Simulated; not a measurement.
**CH5NOSe: single-point calculation**

CH5NOSe, SMILES NC(O)[SeH], computed with RKS SPW92/cc-pVDZ.

The geometry comes from this level: PBE0-D4/def2-TZVP.

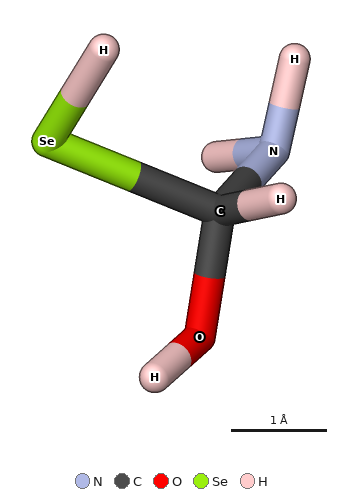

The structure (stick view, seen at a tilt).

### The input
```yaml
crystal:
  periodic: [false, false, false]
  atoms:
    - {symbol: N, position_ang: [0.445290, 0.751624, -1.026012]}
    - {symbol: C, position_ang: [0.327977, -0.131835, 0.058224]}
    - {symbol: O, position_ang: [0.737600, -1.381646, -0.372150]}
    - {symbol: Se, position_ang: [-1.561863, -0.376825, 0.839525]}
    - {symbol: H, position_ang: [-0.118031, 0.453591, -1.812429]}
    - {symbol: H, position_ang: [0.196141, 1.696145, -0.772196]}
    - {symbol: H, position_ang: [0.901492, 0.245668, 0.909282]}
    - {symbol: H, position_ang: [0.578498, -2.010012, 0.338757]}
    - {symbol: H, position_ang: [-1.418603, 0.706890, 1.819899]}
basis:
  gaussian: {orbitals: cc-pVDZ}
hamiltonian: {xc: {name: SPW92}}
accuracy: high
```

Machine: 4 threads of Arm Neoverse V2, 23 GiB of memory available, shared host.

Launch command:
```bash
dft run in.yaml --threads 4 --pin off --events-out ev --progress --plain --max-ram 10444MiB
```

### The program's output
```
Functional definition: SPW92
  name "SPW92"
  cite "Dirac, Proc. Camb. Phil. Soc. 26, 376 (1930) doi:10.1017/S0305004100016108"
  cite "Slater, Phys. Rev. 81, 385 (1951) doi:10.1103/PhysRev.81.385"
  cite "Perdew & Wang, Phys. Rev. B 45, 13244 (1992) doi:10.1103/PhysRevB.45.13244"
  exchange = slater_x
  correlation = pw_c
2200 factors; integrals over basis functions are off by at most 4.6e-9 eV
mean field evaluation 1: about -69864.8075 eV, gradient 6.7e1 eV
mean field evaluation 2: about -69788.9294 eV, gradient 1.6e2 eV
mean field evaluation 4: about -69873.4883 eV, gradient 1.0e1 eV
mean field evaluation 8: about -69873.7898 eV, gradient 3.0e-1 eV
mean field evaluation 16: about -69873.7842 eV, gradient 1.4e-4 eV
mean field -69873.78423822 eV, -2567.8142086025 hartree, gradient 7.0e-8 eV, S^2 0.000000; 0 other end points of the search recorded, 0 dependent functions left out
reference -69873.78424112 eV, -2567.8142087090 hartree; 30, 30 occupied and 64, 64 virtual orbitals, 2200 factors
Total energy: -69873.78424112 eV, -2567.8142087090 hartree
```

### Summary

```json
{"quantity": "outcome", "value": "converged"}
{"quantity": "total energy", "value": "−69873.7842 eV"}
{"quantity": "SCF solution under orbital rotations", "value": "stable"}
{"quantity": "wall time", "value": "1.5 s (CPU time 5.3 s)"}
{"quantity": "peak memory", "value": "0.21 GiB"}
```
